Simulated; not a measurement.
**Charge state +1 of V_O in YVO4 (I4_1/amd)**

How does the lattice of YVO4 (I4_1/amd) respond to V_O at charge +1, and which states lie at the filling edge? The model is a cell of 24 host atoms with 1 O taken out.

Calculated with an electronic-structure code; plane-wave PAW DFT, PBEsol; relaxation and single points of a defect supercell at fixed charge in a uniform background.

## Step 1: The starting structure

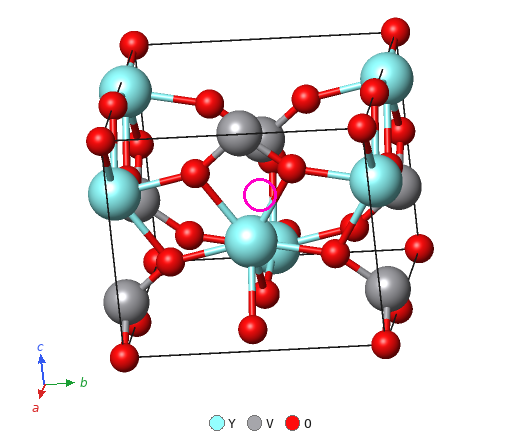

Start, viewed slightly off an axis; yttrium teal, vanadium grey, oxygen red. A ring marks the centre wherever it is empty. Bonds to atoms that aren't drawn are left out. Some periodic images of atoms are drawn too.

The cell holds 23 atoms: 4 Y, 4 V and 15 O. Cell: a = 7.108 Å, b = 7.108 Å, c = 6.240 Å, α = 90.0°, β = 90.0°, γ = 90.0°. It derives from YVO4 (space group I4_1/amd). Nearest the centre at fractional (0.185, 0.500, 0.575): V7 at 1.71 Å, Y2 at 2.29 Å, Y3 at 2.42 Å, O15 at 2.62 Å, O20 at 2.67 Å, O22 at 2.86 Å, O16 at 2.86 Å, O10 at 3.03 Å. The cell carries charge +1.

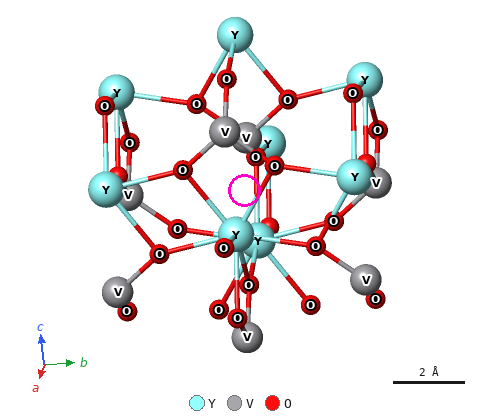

The atoms within 5 Å of the centre. A ring marks the centre wherever it is empty.

Known beforehand: the electronic dielectric constant, (4.01, 4.01, 4.89), and the static one, (9.78, 9.78, 15.47), from a response run on this crystal (DFPT, PBEsol) at that run's own cell.

The cell's shortest repeat is 6.2 Å.

The run is spin-polarised, with the moment locked to 1 μB.

## Step 2: Relaxation, PBEsol

Each atom starts 0.05 Å or so off its site in a random direction: a symmetric start keeps its symmetry, and would miss off-centre moves and Jahn–Teller distortions. Forces are taken at one point at (¼, ¼, ¼). The cell holds 1 electron fewer than the neutral one, with a uniform background that keeps it neutral on the whole. The electron count is odd, so at least one spin is unpaired; this run locks the moment at 1 μB.

qp1_M1.relax/input.yaml

```yaml
crystal:
  lattice:
    - [7.10835793, 0.0, 0.0]
    - [0.0, 7.10835793, 0.0]
    - [0.0, 0.0, 6.23950391]
  atoms:
    - { symbol: "Y", position: [0.0, 0.0, 0.0] }
    - { symbol: "Y", position: [0.5, 0.5, 0.5] }
    - { symbol: "Y", position: [0.0, 0.5, 0.25] }
    - { symbol: "Y", position: [0.5, 0.0, 0.75] }
    - { symbol: V, position: [0.0, 0.0, 0.5] }
    - { symbol: V, position: [0.5, 0.5, 0.0] }
    - { symbol: V, position: [0.0, 0.5, 0.75] }
    - { symbol: V, position: [0.5, 0.0, 0.25] }
    - { symbol: O, position: [0.18462198, 0.5, 0.57520486] }
    - { symbol: O, position: [0.68462198, 0.0, 0.07520486] }
    - { symbol: O, position: [0.0, 0.18462198, 0.32520486] }
    - { symbol: O, position: [0.5, 0.68462198, 0.82520486] }
    - { symbol: O, position: [0.0, 0.81537802, 0.32520486] }
    - { symbol: O, position: [0.5, 0.31537802, 0.82520486] }
    - { symbol: O, position: [0.31537802, 0.0, 0.07520486] }
    - { symbol: O, position: [0.81537802, 0.5, 0.57520486] }
    - { symbol: O, position: [0.0, 0.68462198, 0.92479514] }
    - { symbol: O, position: [0.5, 0.18462198, 0.42479514] }
    - { symbol: O, position: [0.18462198, 0.0, 0.67479514] }
    - { symbol: O, position: [0.68462198, 0.5, 0.17479514] }
    - { symbol: O, position: [0.31537802, 0.5, 0.17479514] }
    - { symbol: O, position: [0.81537802, 0.0, 0.67479514] }
    - { symbol: O, position: [0.0, 0.31537802, 0.92479514] }
    - { symbol: O, position: [0.5, 0.81537802, 0.42479514] }
  supercell: [1, 1, 1]
  defects: [{ vacancy: 8 }]
total_charge: 1
basis:
  ecutwfc: 420
  xc_grid: 2
hamiltonian:
  xc: pbesol
  pseudopotentials: { kind: paw, paw: { folder: soft_1 }, xc_functional: pbe }
kpoints:
  mp_grid: { grid: [1, 1, 1], shift: [0.25, 0.25, 0.25] }
magnetization:
  spin_polarized: true
  initial_magnetization: 1
  spin_locking: { lock_magnetization: hard }
scf:
  occupations: { method: fixed }
  max_iter: 60
output:
  forces: true
  charged_corrections: { epsilon: [4.01, 4.01, 4.89], static_epsilon: [9.78, 9.78, 15.47] }
relax:
  f_tol: 0.02
  max_steps: 80
  random_displacement: { amplitude: 0.05, seed: 9417 }
checkpoint:
  write: "../qp1_M1.relax.run"
  compress: false
  write_wavefunctions: true
  write_every: 100000
```

Run with:

```
$ dft run input.yaml --threads 4 --pin off --max-ram 15073MiB --backend cpu --events-out ev --progress --plain --runs-dir out
```

Numbers of over 12 decimals in the logs are rounded to 6 here.

Output:

```text
[... repeated set-up lines and file paths are left out, and long positions are rounded to six places ...]
Engine: dft, x86_64-unknown-linux-gnu
Pseudopotentials: kind: paw
Pseudopotential: Y, paw, valence charge 11, recommended cutoff 420 eV (normal), soft_1/Y.paw
Pseudopotential: V, paw, valence charge 13, recommended cutoff 420 eV (normal), soft_1/V.paw
Pseudopotential: O, paw, valence charge 6, recommended cutoff 420 eV (normal), soft_1/O.paw
Functional definition: PBEsol
  exchange = pbesol_x
  correlation = pbesol_c
Crystal: 23 atoms, lattice volume = 315.274 Å³
Basis set: ecut = 420 eV, 6121 PW (Γ), exchange–correlation on 96×96×90 points (8 copies of the dense FFT grid, shifted against one another)
Bands: 116, of which v1, the nominal top of the filled ones, is band 93 counted from 1 (92 counted from 0)
Symmetry: 1 space group operations
k-points: 1
Non-local potential: Y, projectors of the file, l = 0: 3, l = 1: 2, l = 2: 2, l = 3: 1
Non-local potential: V, projectors of the file, l = 0: 3, l = 1: 2, l = 2: 3, l = 3: 1
Non-local potential: O, projectors of the file, l = 0: 2, l = 1: 2, l = 2: 1
PAW form: soft (Blöchl's): semilocal exchange-correlation on the pseudo side does not see the compensation charge
PAW frozen core: Y, regenerated for the run's functional, and the local potential with it (the file was generated under x = pbe(κ = 0.804, μ = 0.219515), c = pbe(β = 0.066725))
PAW frozen core: V, regenerated for the run's functional, and the local potential with it (the file was generated under x = pbe(κ = 0.804, μ = 0.219515), c = pbe(β = 0.066725))
PAW frozen core: O, regenerated for the run's functional, and the local potential with it (the file was generated under x = pbe(κ = 0.804, μ = 0.219515), c = pbe(β = 0.066725))
PAW one-centre angular grid: Y, 590 points (default); XC on 64 Gauss nodes
PAW one-centre angular grid: V, 590 points (default); XC on 64 Gauss nodes
PAW one-centre angular grid: O, 110 points (default); XC on 64 Gauss nodes
Initial density: superposition of atomic densities (chi_scale 0.1, normalization cell, long waves kept (reshape's long-wave potential 0.12 eV rms))
Starting moments: Σ|m| = 1 μB on 23 of 23 sites
Initial wavefunctions: pseudopotential atomic-orbital guess
Functional: x = pbesol(κ = 0.804, μ = 0.123457), c = pbesol(β = 0.046)
SCF iter   1: F=—  HF=-35176.295292 eV  |F-HF|=—  |Δ(HF+E_count)|=         —  Δρ=4.13e-2 (↑4.13e-2 ↓3.44e-2)  dr2=2.12e1  dr2_m=3.25e-1  M=1.000 μB ∫|m|=1.057 μB  β_m=0.30  ethr=3.10e-3  ⟨swp⟩=3.0  Hψ=636  notcnv=0  defer=32
preconditioner: auto → Resta (q_TF=auto, 2.496 Å⁻¹)  ε∞=5.2  [insulator: Δε(μ)=0.701 eV  Ē_g=12.319 eV  n_scr=80 (ndim 8)  ℏωp=25.2 eV  f_vac=0.000  ε∞_Penn≈5.2]
spin=Collinear: Resta preconditioning applied to the charge; magnetization (m = ρ↑ − ρ↓) channel mixes plain (no charge-response kernel on spin).
SCF iter   2: F=—  HF=-35174.139619 eV  |F-HF|=—  |Δ(HF+E_count)|=    2.16e0  Δρ=2.59e-2 (↑2.14e-2 ↓2.59e-2)  dr2=8.10e0  dr2_m=1.13e-1  M=1.000 μB ∫|m|=1.048 μB  β_m=0.33  ethr=3.10e-3  ⟨swp⟩=3.0  Hψ=450  notcnv=0  defer=33
SCF iter   3: F=—  HF=-35173.167737 eV  |F-HF|=—  |Δ(HF+E_count)|=   9.72e-1  Δρ=1.75e-2 (↑1.75e-2 ↓1.55e-2)  dr2=3.86e0  dr2_m=9.25e-2  M=1.000 μB ∫|m|=1.066 μB  β_m=0.38  ethr=3.10e-3  ⟨swp⟩=2.5  Hψ=285  notcnv=0  defer=34
SCF iter   4: F=—  HF=-35172.385639 eV  |F-HF|=—  |Δ(HF+E_count)|=   7.82e-1  Δρ=6.40e-3 (↑6.17e-3 ↓6.40e-3)  dr2=6.35e-1  dr2_m=7.21e-3  M=1.000 μB ∫|m|=1.114 μB  β_m=0.47  ethr=2.09e-3  ⟨swp⟩=2.5  Hψ=368  notcnv=0  defer=36
SCF iter   5: F=—  HF=-35172.329834 eV  |F-HF|=—  |Δ(HF+E_count)|=   5.58e-2  Δρ=4.02e-3 (↑4.02e-3 ↓3.69e-3)  dr2=2.30e-1  dr2_m=1.54e-3  M=1.000 μB ∫|m|=1.158 μB  β_m=0.48  ethr=3.43e-4  ⟨swp⟩=2.5  Hψ=363  notcnv=0  defer=42
SCF iter   6: F=—  HF=-35172.335158 eV  |F-HF|=—  |Δ(HF+E_count)|=   5.32e-3  Δρ=1.92e-3 (↑1.92e-3 ↓1.83e-3)  dr2=4.64e-2  dr2_m=7.09e-4  M=1.000 μB ∫|m|=1.178 μB  β_m=0.55  ethr=1.24e-4  ⟨swp⟩=2.0  Hψ=274  notcnv=0  defer=42
SCF iter   7: F=—  HF=-35172.344386 eV  |F-HF|=—  |Δ(HF+E_count)|=   9.23e-3  Δρ=1.14e-3 (↑1.14e-3 ↓1.12e-3)  dr2=1.69e-2  dr2_m=1.03e-4  M=1.000 μB ∫|m|=1.189 μB  β_m=0.49  ethr=2.51e-5  ⟨swp⟩=2.5  Hψ=292  notcnv=0  defer=43
SCF iter   8: F=—  HF=-35172.345869 eV  |F-HF|=—  |Δ(HF+E_count)|=   1.48e-3  Δρ=5.08e-4 (↑5.08e-4 ↓4.81e-4)  dr2=3.32e-3  dr2_m=2.03e-5  M=1.000 μB ∫|m|=1.193 μB  β_m=0.53  ethr=9.13e-6  ⟨swp⟩=2.0  Hψ=291  notcnv=0  defer=43
SCF iter   9: F=—  HF=-35172.347278 eV  |F-HF|=—  |Δ(HF+E_count)|=   1.41e-3  Δρ=2.95e-4 (↑2.95e-4 ↓2.64e-4)  dr2=1.13e-3  dr2_m=6.20e-6  M=1.000 μB ∫|m|=1.195 μB  β_m=0.60  ethr=1.79e-6  ⟨swp⟩=2.5  Hψ=413  notcnv=0  defer=43
SCF iter  10: F=—  HF=-35172.347815 eV  |F-HF|=—  |Δ(HF+E_count)|=   5.37e-4  Δρ=8.15e-5 (↑8.15e-5 ↓7.90e-5)  dr2=8.54e-5  dr2_m=5.26e-7  M=1.000 μB ∫|m|=1.196 μB  β_m=0.60  ethr=6.11e-7  ⟨swp⟩=2.0  Hψ=291  notcnv=0  defer=43
SCF iter  11: F=—  HF=-35172.347863 eV  |F-HF|=—  |Δ(HF+E_count)|=   4.74e-5  Δρ=9.19e-5 (↑9.19e-5 ↓9.00e-5)  dr2=1.21e-4  dr2_m=1.81e-7  M=1.000 μB ∫|m|=1.196 μB  β_m=0.60  ethr=4.61e-8  ⟨swp⟩=2.0  Hψ=362  notcnv=0  defer=43
SCF iter  12: F=—  HF=-35172.347854 eV  |F-HF|=—  |Δ(HF+E_count)|=   8.25e-6  Δρ=2.88e-5 (↑2.81e-5 ↓2.88e-5)  dr2=1.02e-5  dr2_m=1.56e-7  M=1.000 μB ∫|m|=1.196 μB  β_m=0.69  ethr=4.61e-8  ⟨swp⟩=2.0  Hψ=352  notcnv=0  defer=43
SCF iter  13: F=-35172.347858 eV  HF=-35172.347862 eV  |F-HF|=3.48e-6  |Δ(HF+E_count)|=   7.49e-6  Δρ=2.29e-5 (↑2.29e-5 ↓2.15e-5)  dr2=6.26e-6  dr2_m=3.56e-8  M=1.000 μB ∫|m|=1.196 μB  ethr=5.41e-9  ⟨swp⟩=3.0  Hψ=609  notcnv=0
SCF 1 converged in 13 iterations: F = -35172.347858 eV  dr2 = 6.26e-6
  greatest PAW one-centre occupation: 1.000 electrons in one spin orbital (limit 2), on the V atom at site 4 (counted from 0), in its partial waves of l = 0
relax step   1: F+E_penalty+E_count = -35172.34785826 eV  Δ(F+E_penalty+E_count) = +0.000e0 eV  max|allowed force component| = 2.272e0 eV/Å  Δτ_max = 0.0000 Å  (13 SCF iters, dr2 threshold 1.00e-5 eV, accepted)
[... the SCF cycles and remarks between the steps are left out from here to the last step ...]
relax step   2: F+E_penalty+E_count = -35173.19712044 eV  Δ(F+E_penalty+E_count) = -8.493e-1 eV  max|allowed force component| = 1.234e0 eV/Å  Δτ_max = 0.1982 Å  (9 SCF iters, dr2 threshold 1.00e-4 eV, accepted)
relax step   3: F+E_penalty+E_count = -35173.32396632 eV  Δ(F+E_penalty+E_count) = -1.268e-1 eV  max|allowed force component| = 5.759e-1 eV/Å  Δτ_max = 0.1185 Å  (8 SCF iters, dr2 threshold 9.52e-5 eV, accepted)
relax step   4: F+E_penalty+E_count = -35173.36135157 eV  Δ(F+E_penalty+E_count) = -3.739e-2 eV  max|allowed force component| = 8.696e-2 eV/Å  Δτ_max = 0.0841 Å  (7 SCF iters, dr2 threshold 7.22e-5 eV, accepted)
relax step   5: F+E_penalty+E_count = -35173.36254587 eV  Δ(F+E_penalty+E_count) = -1.194e-3 eV  max|allowed force component| = 4.569e-2 eV/Å  Δτ_max = 0.0246 Å  (8 SCF iters, dr2 threshold 4.73e-7 eV, accepted)
relax step   6: F+E_penalty+E_count = -35173.36299188 eV  Δ(F+E_penalty+E_count) = -4.460e-4 eV  max|allowed force component| = 2.600e-2 eV/Å  Δτ_max = 0.0115 Å  (8 SCF iters, accepted)
SCF iter   1: F=—  HF=-35173.362901 eV  |F-HF|=—  |Δ(HF+E_count)|=         —  Δρ=1.49e-4 (↑1.49e-4 ↓1.44e-4)  dr2=1.83e-4  dr2_m=3.31e-6  M=1.000 μB ∫|m|=1.183 μB  β_m=0.30  ethr=1.18e-6  ⟨swp⟩=4.0  Hψ=442  notcnv=0  defer=43
SCF iter   2: F=—  HF=-35173.362887 eV  |F-HF|=—  |Δ(HF+E_count)|=   1.40e-5  Δρ=1.01e-4 (↑1.01e-4 ↓9.81e-5)  dr2=7.20e-5  dr2_m=1.76e-6  M=1.000 μB ∫|m|=1.183 μB  β_m=0.48  ethr=9.89e-8  ⟨swp⟩=1.0  Hψ=248  notcnv=0  defer=34
SCF iter   3: F=—  HF=-35173.363187 eV  |F-HF|=—  |Δ(HF+E_count)|=   3.00e-4  Δρ=5.99e-5 (↑5.99e-5 ↓5.59e-5)  dr2=4.05e-5  dr2_m=3.51e-7  M=1.000 μB ∫|m|=1.183 μB  β_m=0.46  ethr=3.89e-8  ⟨swp⟩=2.0  Hψ=331  notcnv=0  defer=34
SCF iter   4: F=—  HF=-35173.363182 eV  |F-HF|=—  |Δ(HF+E_count)|=   4.27e-6  Δρ=2.07e-5 (↑2.07e-5 ↓1.92e-5)  dr2=4.99e-6  dr2_m=3.20e-8  M=1.000 μB ∫|m|=1.183 μB  β_m=0.41  ethr=2.19e-8  ⟨swp⟩=2.0  Hψ=277  notcnv=0  defer=34
SCF iter   5: F=—  HF=-35173.363182 eV  |F-HF|=—  |Δ(HF+E_count)|=   3.92e-7  Δρ=8.40e-6 (↑8.40e-6 ↓7.69e-6)  dr2=5.16e-7  dr2_m=1.23e-8  M=1.000 μB ∫|m|=1.183 μB  β_m=0.66  ethr=2.70e-9  ⟨swp⟩=2.0  Hψ=279  notcnv=0  defer=34
SCF iter   6: F=-35173.363182 eV  HF=-35173.363182 eV  |F-HF|=3.20e-8  |Δ(HF+E_count)|=   1.07e-7  Δρ=2.58e-6 (↑2.58e-6 ↓2.37e-6)  dr2=7.62e-8  dr2_m=6.24e-10  M=1.000 μB ∫|m|=1.183 μB  ethr=5.41e-11  ⟨swp⟩=2.0  Hψ=760  notcnv=0
SCF 7 converged in 6 iterations: F = -35173.363182 eV  dr2 = 7.62e-8
relax step   7: F+E_penalty+E_count = -35173.36318217 eV  Δ(F+E_penalty+E_count) = -1.903e-4 eV  max|allowed force component| = 2.386e-3 eV/Å  Δτ_max = 0.0041 Å  (6 SCF iters, accepted)
NSCF: frozen V_eff on 1 k-points
the band table was solved once a step of the walk had ended and its energy, with any forces and stress, was formed, with the checks that follow a solve (1106 applications of the Hamiltonian). They found nothing against the state; [...]
SCF converged after 6 iterations
Stability checked in part: among states of this total moment the steps that led to this state did not find it unstable. No probe was made; neither looks for a lower state of another moment (fixed_total_moment; see scf.lower_state_search)
Magnetization: 1.0000 μB (93.0000 up, 92.0000 down)
Absolute magnetization: 1.1839 μB (∫|ρ↑−ρ↓|, with the PAW one-centre terms)
Spin contamination: 0.0063 ħ² per cell (⟨S²⟩ above its minimum at these occupations)
Per-site moments (μB) at R_I (Å): [(0.000177104, 0.944390), (0.00364361, 0.928098), (0.00628873, 0.930062), [... 20 left out ...]
Free energy (F): -35173.363182 eV
Harris-Foulkes:  -35173.363182 eV  (|F-HF|=3.20e-8)
Internal energy: -35173.363182 eV  (E = F + TS)
E sigma→0 (E₀):  -35173.363182 eV
Fermi energy:    7.399794 (↑ 7.399794, ↓ 6.078487) eV
--- Per-component energies (eV) ---
  E_band       = -1725.280659
  E_kinetic    = 4944.676767
  E_local      = -14781.069097  (includes V_loc(G=0)·N_el)
  E_nonlocal   = 1216.170976
  E_hartree    = 5640.242892
  E_xc         = -2218.016275
  E_vxc        = -2749.284843  (∫ρ·V_xc dr)
  E_paw        = -17792.544826  (= ΣΔE_a)
  E_vpaw       = -1636.270484  (= ΣTr[D̂ρ^β])
  E_aug_tail   = 0.016618  (compensation charges beyond the density's cutoff)
  E_ewald      = -12184.563364
  E_core_change = 1.723129  (= ΣΔE_core)
  E_smearing   = -0.000000  (= −TS)
  E_closure    = -0.000000  (closes the sum)
  E_deformation_potential = 16.154102  (in the stress; not in F)
  Σ components = -35173.363182   (vs F -35173.363182, Δ=0.00e0)
--- Forces (eV/Å), atoms counted from 1 ---
  atom   1  Y     -0.00076957    -0.00238862    -0.00039007
  atom   2  Y      0.00010447    -0.00120624    -0.00055129
  atom   3  Y      0.00013890    -0.00017164     0.00180992
  atom   4  Y      0.00030642     0.00178980    -0.00161359
  atom   5  V      0.00190556    -0.00008076    -0.00029676
  atom   6  V      0.00074084    -0.00015474    -0.00219262
  atom   7  V     -0.00081678    -0.00093121     0.00126292
  atom   8  V      0.00011988    -0.00063978    -0.00000769
  atom   9  O     -0.00032989    -0.00020896    -0.00010653
  atom  10  O      0.00004264    -0.00031998     0.00071415
  atom  11  O     -0.00018999     0.00013007     0.00126389
  atom  12  O      0.00031079     0.00102954    -0.00016835
  atom  13  O      0.00036323     0.00030560     0.00083519
  atom  14  O      0.00083145    -0.00057105     0.00004798
  atom  15  O      0.00087784     0.00085690    -0.00137836
  atom  16  O     -0.00068881     0.00045335    -0.00070770
  atom  17  O      0.00008391     0.00074309     0.00200881
  atom  18  O     -0.00185489    -0.00032280    -0.00044871
  atom  19  O     -0.00136392    -0.00045886    -0.00021880
  atom  20  O     -0.00009842     0.00084186     0.00137720
  atom  21  O     -0.00050736     0.00086738     0.00041929
  atom  22  O      0.00075906     0.00058721    -0.00124349
  atom  23  O      0.00001957    -0.00022135    -0.00041182
  max |Σ_I F_I| component: 7.12e-5 eV/Å
--- Charged-cell corrections in eV (Makov–Payne, q = +1.000 e, ε = [9.780, 9.780, 15.470]) ---
  F (periodic)     = -35173.363182  (uncorrected; the corrections below are reported, never added to it)
  E_corr1          = +0.251641  (monopole, q²α_M/2ε̄L, of the cell on which ε is isotropic)
  F Makov-Payne    = -35173.111541  (F + E_corr1; no measured alignment; for a localised charge, not one spread in a band: unchecked)
  no potential alignment in this run, which stands beside a crystal: run the host's input off dft write-host-input, and read the two finished runs by dft place-levels (neither reads a slab, a wire or a sheet, whose cell leaves a vacuum)
--- Band table (eV) ---
  k-point 0 ↑: bands = ["-57.5885", "-57.2886", "-56.9684", "-56.8981", [... 108 left out ...] "11.8788", "13.0165", "13.0664", "13.2466"]
  k-point 0 ↓: bands = ["-57.2823", "-56.9657", "-56.9343", "-56.8976", [... 108 left out ...] "11.9699", "13.0642", "13.1880", "13.2939"]
--- Relaxed structure (7 steps of the walk, 7 accepted, 0 SCFs on fresh bases) ---
  F+E_penalty+E_count = -35173.36318217 eV   max|allowed force component| = 2.386e-3 eV/Å
  atoms:
    - { symbol: Y, position: [0.005618, -4.597501498016074e-5, 0.001862] }
    - { symbol: Y, position: [0.516820, 0.500123, 0.499044] }
    - { symbol: Y, position: [-0.012737, 0.499968, 0.227257] }
    - { symbol: Y, position: [0.503262, -8.393784924994767e-5, 0.752005] }
    - { symbol: V, position: [0.004974, 0.000287, 0.500059] }
    - { symbol: V, position: [0.479162, 0.499675, 0.003422] }
    - { symbol: V, position: [-0.005286, 0.500654, 0.749245] }
    - { symbol: V, position: [0.505734, 0.000261, 0.252288] }
    - { symbol: O, position: [0.689606, 0.001158, 0.075442] }
    - { symbol: O, position: [0.008217, 0.189543, 0.327985] }
    - { symbol: O, position: [0.477513, 0.680650, 0.824172] }
    - { symbol: O, position: [0.007775, 0.811878, 0.326553] }
    - { symbol: O, position: [0.478031, 0.319697, 0.822063] }
    - { symbol: O, position: [0.320649, 7.328054753490702e-5, 0.078187] }
    - { symbol: O, position: [0.829712, 0.500222, 0.553478] }
    - { symbol: O, position: [0.001287, 0.685056, 0.916471] }
    - { symbol: O, position: [0.505899, 0.185809, 0.428102] }
    - { symbol: O, position: [0.187141, -0.000945, 0.678026] }
    - { symbol: O, position: [0.675385, 0.499913, 0.161402] }
    - { symbol: O, position: [0.307708, 0.499471, 0.202681] }
    - { symbol: O, position: [0.819986, -0.000373, 0.673125] }
    - { symbol: O, position: [0.003859, 0.315911, 0.915386] }
    - { symbol: O, position: [0.506253, 0.813711, 0.425989] }
```

Elapsed: 14 s, on 4 threads of Intel Xeon Platinum 8488C (Sapphire Rapids), shared host; peak memory 0.79 GiB.

(Continued in part 2 of 2.)

[Logs are printed without paths, hosts, clocks, repeated set-up lines and the standing remarks that a program may print on its own settings, such as how far it seeks lower states.]

[Hosts, paths, dates, database ids (printed as entryN), source tags and the programs' standing remarks are cut or masked in the printed files.]

[A defect's name tells the site on which it was built; relaxed atoms can leave that site.]

[For some hosts the program warned that the k-mesh of the response run may be too coarse for force constants and the static dielectric constant; such warnings are not shown here.]
